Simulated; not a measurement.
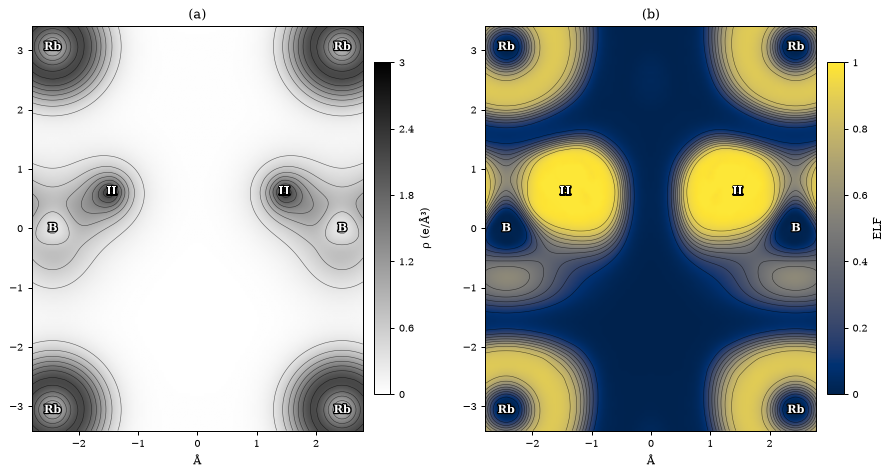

Figure 1: RbBH₄. (a) valence electron density; (b) electron localisation function on the (100) plane of the conventional cell.

Space group I-4m2; a structure from a database of computed crystals, not necessarily the ambient phase; not relaxed (largest force 1.4 eV/Å); computed pressure about 8 GPa in this cell.

These are results of DFT PBE, scalar-relativistic, plane waves, PAW, not measurements.

The density is the valence pseudo-density of a PAW calculation; it isn't the true density close to the nuclei.

```xyz
12
Lattice="3.4526 0.0000 3.4526 -3.4526 0.0000 3.4526 0.0000 -6.1207 0.0000" Properties=species:S:1:pos:R:3 pbc="T T T"
Rb    0.0000    0.0000    0.0000
Rb    0.0000   -3.0604    3.4526
B     0.0000   -3.0604    0.0000
B     0.0000    0.0000    3.4526
H     0.6981   -2.4415    0.6981
H     0.6981   -5.5019    4.1506
H    -2.7545   -3.6792    2.7545
H     0.6981   -0.6188    2.7545
H    -0.6981   -3.6792    0.6981
H    -0.6981   -0.6188    4.1506
H    -0.6981   -5.5019    2.7545
H     2.7545   -2.4415    2.7545
```

Describe what can be read from this map.

Answer.
- The section cuts through Rb, B and H sites.
- B–H (1.17 Å): ρ is about 1.2 e/Å³ halfway; the ELF climbs to about 1 towards the hydrogen, as it does in any bond to H; a covalent bond by its length.
- Rb–H (2.63 Å): ρ is about 0.16 e/Å³ halfway; the ELF climbs to about 1 towards the hydrogen.
- Between the atoms the lowest density in this plane is 0.002 e/Å³.
- The features right at Rb lie inside the PAW spheres, where the map follows smoothed inner orbitals and isn't to be read closely.

The PBE single point behind this (6 atoms in its input) took 6.6 s of wall time on one thread of Arm Neoverse V1, with a peak memory of 0.36 GiB. Launch command: `dft run input.yaml --threads 1 --pin off --max-ram 2048MiB --backend cpu --events-out ev --progress --plain --runs-dir out`. The host was shared with other jobs. The program was a development build.
